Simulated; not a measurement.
# SiO₂: single-point calculation

- system: SiO₂ (6 atoms in the cell)
- method: DFT r2SCAN, scalar-relativistic, plane waves, PAW, no spin polarisation

The structure was made by swapping elements on the sites of another compound; it need not be a known phase. It belongs to a series of runs on one base structure; here: band edges sought over the zone. Figures and captions count atoms from 1; the log counts them from 0 in places.

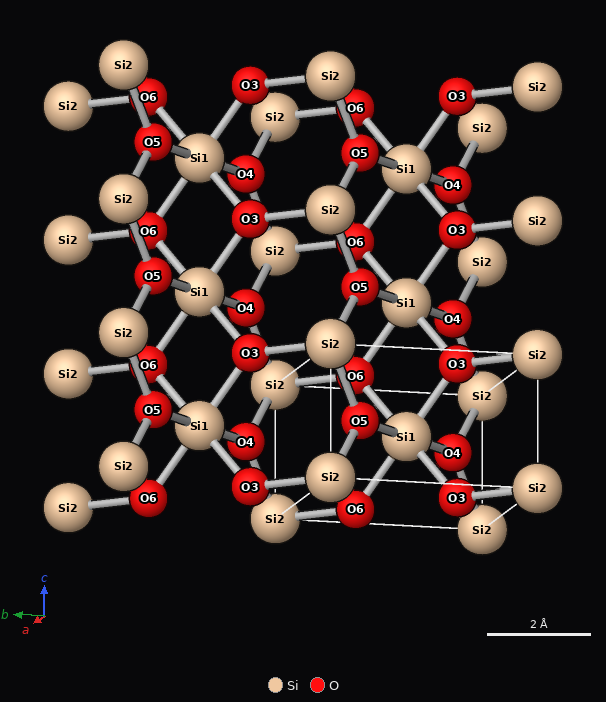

**Figure 1.** The structure as given in the input (ball-and-stick view of the cell of the calculation, repeated 1 × 2 × 3, seen at an oblique angle; atoms are numbered from 1 in the order of the input).

## The input
```yaml
crystal:
  lattice:
    - [4.185487183, 0.0, 0.0]
    - [0.0, 4.18549974, 0.0]
    - [0.0, 0.0, 2.6687283637]
  atoms:
    - { symbol: Si, position: [0.5, 0.5, 0.5] }
    - { symbol: Si, position: [0.0, 0.0, 0.0] }
    - { symbol: O, position: [0.3061123782, 0.3061158763, 0.0] }
    - { symbol: O, position: [0.8061123782, 0.1938841237, 0.5] }
    - { symbol: O, position: [0.1938876218, 0.8061158763, 0.5] }
    - { symbol: O, position: [0.6938876218, 0.6938841237, 0.0] }
basis:
  ecutwfc: 500
kpoints:
  mp_grid: { grid: [6, 6, 8] }
  band_path: { path: [VBM, CBM], npoints: 2 }
hamiltonian:
  xc: r2scan
scf:
  occupations: { method: gaussian, width: 0.02 }
output:
  forces: true
  stress: true
  eigenvalues: true
checkpoint:
  read: start.run
  write: ck
  compress: false
  write_wavefunctions: false
  write_every: 100000
```

Run as:
```bash
dft run input.yaml --threads 1 --pin off --max-ram 2560MiB --backend cpu --events-out ev --progress --plain --runs-dir out
```

## What the program printed
```
Warning: the atoms were moved onto the symmetric positions of the space group found under crystal.symmetry.tolerance 1.0e-5 (fractional; no operation is sought that the atoms, as they stand in a round, miss by more than twice it, and no atom is moved by as much as it), and the run uses the moved positions. Before a round's move an operation carried an atom to 2.07e-5 Å from where it should land, the largest such distance. Atom 2 (counting from 0) moved farthest, by 1.04e-5 Å; the longest move in fractions of the cell, of whichever atom, is 0.24 of the tolerance, in 1 round. To run the atoms as typed, lower crystal.symmetry.tolerance until the operations that they miss are no longer found, or set crystal.symmetry.detect: false (a key that needs symmetry detection or time reversal refuses this as the deck is read). The positions used, in the order of the run's atom list: position: [0.5, 0.5, 0.5]; position: [0.0, 0.0, 0.0]; position: [0.30611412725, 0.30611412725, 0.0]; position: [0.80611412725, 0.19388587275, 0.5]; position: [0.19388587275, 0.80611412725, 0.5]; position: [0.69388587275, 0.69388587275, 0.0]; The lattice was moved too: crystal.lattice misses the space group found at crystal.symmetry.tolerance 1.0e-5 in a digit that the deck types, which is why this is a warning: making the lattice exact moves one of its numbers by a whole unit of that number's last typed decimal, or more. The operation that it misses by the most changes a squared length by the fraction 6.00e-6. The run uses the lattice that is a stretch of the typed one, with no rotation, onto the one that keeps every operation to a double's rounding (on a very oblique basis the stretch itself rounds by more); the deck's lattice vector that moved farthest moved by 6.28e-6 Å. To run the lattice as typed, set crystal.symmetry.tolerance under 6.00e-6, the least fraction by which an operation that the lattice misses changes a squared length (the same key also sets how far an atom may lie from its image, so lowering it can lose operations that the atoms keep only within it), or set crystal.symmetry.detect: false, as for the atoms. crystal.lattice made exact, in Å and degrees: [[4.185493461504709, 0.0, 0.0], [0.0, 4.185493461504709, 0.0], [0.0, 0.0, 2.6687283637]]. Pasted over the deck's crystal.lattice, beside positions in fractional coordinates, it runs the same cell (given as lengths and angles, that cell in the form's own orientation, a rigid turn of the misfit's size from the one run here, for which a checkpoint.post_process_only pass over this run's state can be refused: where this run relaxes nothing, give such a pass this deck's own crystal.lattice, as typed; behind a relaxation, as crystal.lattice, the state's own cell, identity.cell in its checkpoint.json), and a matrix so pasted ends this notice, except on a very skew basis of the lattice, where the rounding of the pasted numbers themselves can read as a misfit: the cell is then moved again, and that move is told again. The lattice as run is in this notice's lattice.as_run_ang field (Run.prep()["deck_notices"] in Python, the deck_notice line of an events file, deck_notices of dft run --dry-run=json, or deck_notices in record.json in the deck's checkpoint.write directory).
Warning: checkpoint.read: the run can stay near the saved state's solution: 4 site(s) moved relative to the saved geometry (max |Δs| = 1.749e-6 fractional); the SCF starts from the saved state under `checkpoint.density_extrapolation: transplant`, in force with no word given. A run without `checkpoint.read` takes nothing of the state. A lower free energy from it at the same positions (and U, V and field ramp, if any) shows a solution that this start missed, and an equal or higher one rules none out (checkpoint.read, Limitations, in the input reference)
Engine: dft, x86_64-unknown-linux-gnu
Pseudopotentials: kind: paw
Pseudopotential: Si, paw, valence charge 4, recommended cutoff 500 eV (meta_gga), Si.paw
Pseudopotential: O, paw, valence charge 6, recommended cutoff 500 eV (meta_gga), O.paw
Functional definition: r2SCAN
  parameter k0 = 0.174
  parameter k1 = 0.065
  parameter a1 = 4.9479
  exchange = r2scan_x(k0 = k0, k1 = k1, a1 = a1)
  correlation = r2scan_c
Crystal: 6 atoms, lattice volume = 46.752 Å³
Basis set: ecut = 500 eV, 1177 PW (Γ), exchange–correlation on 128×128×80 points (64 copies of the dense FFT grid, shifted against one another)
Bands: 22, of which v1, the nominal top of the filled ones, is band 16 counted from 1 (15 counted from 0)
Symmetry: 16 space group operations
Space group: P42/mnm (ITA 136), of the structure as read, at distance tolerance 3.6e-5 Å
k-points: 50 of 288
Non-local potential: Si, projectors of the file, l = 0: 2, l = 1: 2, l = 2: 2
Non-local potential: O, projectors of the file, l = 0: 2, l = 1: 2, l = 2: 1
PAW form: soft (Blöchl's): semilocal exchange-correlation on the pseudo side does not see the compensation charge
PAW frozen core: Si, regenerated for the run's functional (the file was generated under x = pbe(κ = 0.804, μ = 0.2195149727645171), c = pbe(β = 0.06672455060314922))
PAW frozen core: O, regenerated for the run's functional (the file was generated under x = pbe(κ = 0.804, μ = 0.2195149727645171), c = pbe(β = 0.06672455060314922))
PAW one-centre angular grid: Si, 302 points (default); XC on 160 Gauss nodes
PAW one-centre angular grid: O, 302 points (default); XC on 160 Gauss nodes
Initial density: read from a saved state, or passed on in memory by an earlier SCF of this step, an earlier step, the calling program or the single point that the run made first, carried with its atoms to this geometry
Initial wavefunctions: pseudopotential atomic-orbital guess
Functional: x = r2scan, c = r2scan; τ floored in thin density (d = 2e-4 eV/Å³)
iter 1 solved again at ethr=1.34e-7 eV; its pass at ethr=3.10e-3 eV (dr2=4.28e-5 eV) is discarded
SCF iter   1: F=—  HF=-3559.337029 eV  |F-HF|=—  |Δ(HF+E_count)|=         —  Δρ=1.11e-6  dr2=3.80e-10  dr2_τ=1.92e-8  ethr=1.34e-7  ⟨swp⟩=3.1  Hψ=9243  notcnv=0
eigensolver tolerance schedule: the retry pair's looser diagonalisation over-reported the residual by 112710.36 of it (diagonalisation noise at an unbounded share of the residual, at the tolerance the schedule requests for it); recorded, not acted on — ethr = c·dr2/N_el stays at c = 1.0e-1
preconditioner: auto → none  [insulator: Δε(μ)=6.511 eV  Ē_g=20.133 eV  σ=0.020 eV  W_gap=1.00  n_scr=10 (ndim 8)  ℏωp=30.7 eV  f_vac=0.000  D(μ)=0.00/eV (n_scr^D=0)  ε∞_Penn≈3.3]
SCF iter   2: F=-3559.337029 eV  HF=-3559.337029 eV  |F-HF|=2.49e-10  |Δ(HF+E_count)|=   1.73e-8  Δρ=1.02e-6  dr2=3.15e-10  dr2_τ=7.95e-11  ethr=1.19e-12  ⟨swp⟩=6.8  Hψ=4868  notcnv=0
SCF 1 converged in 2 iterations: F = -3559.337029 eV  dr2 = 3.15e-10
  greatest PAW one-centre occupation: 0.868 electrons in one spin orbital (limit 2), on the O atom at site 5 (counted from 0), in its partial waves of l = 0
NSCF: frozen V_eff on 40 k-points
NSCF: frozen V_eff on 40 k-points
NSCF: frozen V_eff on 38 k-points
NSCF: frozen V_eff on 6 k-points
NSCF: frozen V_eff on 5 k-points
NSCF: frozen V_eff on 5 k-points
NSCF: frozen V_eff on 5 k-points
NSCF: frozen V_eff on 5 k-points
NSCF: frozen V_eff on 3 k-points
SCF converged after 2 iterations
Free energy (F): -3559.337029 eV
Harris-Foulkes:  -3559.337029 eV  (|F-HF|=2.49e-10)
Internal energy: -3559.337029 eV  (E = F + TS)
E sigma→0 (E₀):  -3559.337029 eV
Fermi energy:    13.370799 eV
--- Per-component energies (eV) ---
  E_band       = 42.529780
  E_kinetic    = 820.113650
  E_local      = -1224.723430  (includes V_loc(G=0)·N_el)
  E_nonlocal   = 231.722233
  E_hartree    = 437.818799
  E_xc         = -404.023775
  E_vxc        = -533.682629  (∫ρ·V_xc dr)
  E_paw        = -1683.066676  (= ΣΔE_a)
  E_vpaw       = -158.446076  (= ΣTr[D̂ρ^β])
  E_aug_tail   = 0.004657  (compensation charges beyond the density's cutoff)
  E_vtau       = 31.904476  (kinetic-family band-sum trace: ∫τ·v_τ [+ j·A + Jᵃ·Aᵃ] dr)
  E_ewald      = -1736.901858
  E_core_change = -0.280630  (= ΣΔE_core)
  E_smearing   = -0.000000  (= −TS)
  E_closure    = -0.000000  (closes the sum)
  Σ components = -3559.337029   (vs F -3559.337029, Δ=0.00e0)
--- Forces (eV/Å), atoms counted from 1 ---
  atom   1  Si    -0.00000000     0.00000000     0.00000000
  atom   2  Si    -0.00000000     0.00000000     0.00000000
  atom   3  O     -0.00075044    -0.00075044     0.00000000
  atom   4  O     -0.00075044     0.00075044     0.00000000
  atom   5  O      0.00075044    -0.00075044     0.00000000
  atom   6  O      0.00075044     0.00075044     0.00000000
  max |Σ_I F_I| component: 4.34e-19 eV/Å
--- Stress (GPa, compression-positive) ---
       -0.034474       0.000000       0.000000
        0.000000      -0.034474       0.000000
        0.000000       0.000000       0.003402
  P = ⅓ Tr σ = -0.0218 GPa (-0.218 kbar)
--- Band table (eV; the first three rows and the last of 50) ---
  k-point 0: bands = ["-13.3921", "-9.8184", "-9.8184", "-9.5553", "-0.9000", "3.6370", "3.6370", "3.8105", "4.6818", "4.9615", "6.9587", "6.9587", "7.6150", "9.2366", "9.2366", "10.1153", "16.6263", "17.7842", "19.6225", "19.6225", "22.2001", "22.9648"]
  k-point 1: bands = ["-13.1840", "-9.7153", "-9.7153", "-9.5400", "-0.8101", "3.8143", "3.8143", "4.0413", "4.1294", "4.6659", "6.2734", "6.2734", "6.8902", "9.0804", "9.0804", "9.9224", "17.3720", "18.8999", "20.5404", "20.5404", "21.5067", "23.7730"]
  k-point 2: bands = ["-12.5887", "-9.5955", "-9.4513", "-9.4513", "-0.6020", "3.2756", "3.5743", "4.3061", "4.3061", "4.7122", "4.8732", "4.8732", "5.6758", "8.5930", "8.5930", "9.3139", "18.5936", "21.0486", "21.3162", "22.4987", "22.4987", "24.9236"]
  k-point 49: bands = ["-10.4104", "-10.4104", "-9.2521", "-9.2521", "-0.7258", "-0.7258", "1.8816", "1.8816", "5.5321", "5.5321", "5.6166", "5.6166", "8.3380", "8.3380", "8.5140", "8.5140", "18.3012", "18.3012", "22.1391", "22.1391", "22.9336", "22.9336"]
```

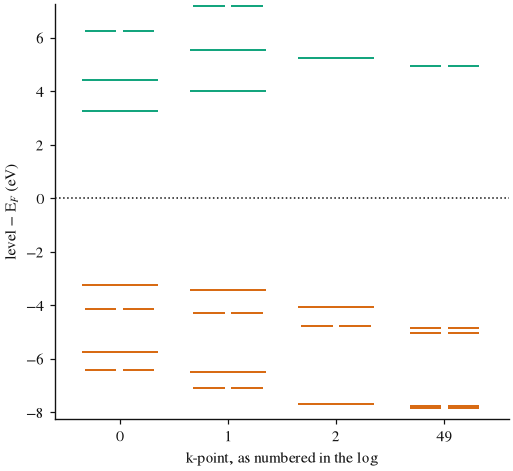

**Figure 2.** Kohn–Sham levels near the Fermi level (dotted) at the few k-points that the log prints; levels within 0.02 eV of each other stand side by side. Among these points the highest filled and lowest empty levels are 6.51 eV apart, which is the gap on the mesh.

## Summary

| quantity | value |
| --- | --- |
| outcome | converged |
| space group (tolerance 0.01 Å) | P4₂/mnm (136) |
| electrons treated | 32 |
| free energy | −3559.3370 eV |
| Fermi energy | 13.371 eV |
| gap on the k-point mesh | 6.51 eV |
| gap on the band path | 6.51 eV |
| pressure | −0.02 GPa |
| largest force (length of the vector) | 0.001 eV/Å |
| hardware | 1 thread of Intel Xeon @ 2.50GHz (Skylake/Cascade Lake), 192 GiB of memory available, shared host |
| wall time | 15 s |
| peak memory | 0.48 GiB |

## Notes

The program warns: the structure was made exactly symmetric.
